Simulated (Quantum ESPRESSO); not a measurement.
# CdS: electron bands

Greenockite (CdS) in the hexagonal space group P6₃mc; a = 4.128 Å and c = 6.713 Å. The bands below were computed with PBEsol in Quantum ESPRESSO (a plane-wave cutoff of 544 eV and 6 × 6 × 4 k-points). Dots are the computed points. Zero is the top of the valence band.

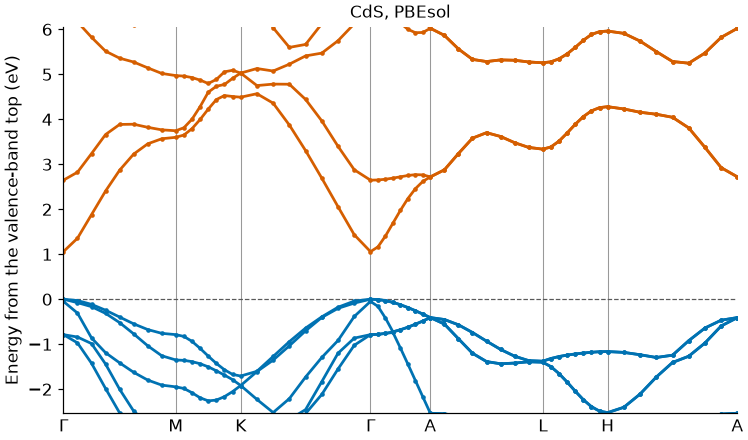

Both band edges lie at Γ on this path. The gap is 1.06 eV and direct on this path, to within 0.01 eV. PBEsol as a rule gives too small a gap, so the measured one is probably larger. The run leaves out spin–orbit coupling, which splits some of these bands by up to a few tenths of an eV.

Run time: 29 s on 4 MPI ranks of Arm Neoverse V1, shared host (Quantum ESPRESSO's pw.x, bands at fixed density, PBEsol, CdS, 4 atoms, cutoff 40 Ry). The earlier runs whose files it reads are not counted.

[This study's Quantum ESPRESSO runs used version 7.5.]
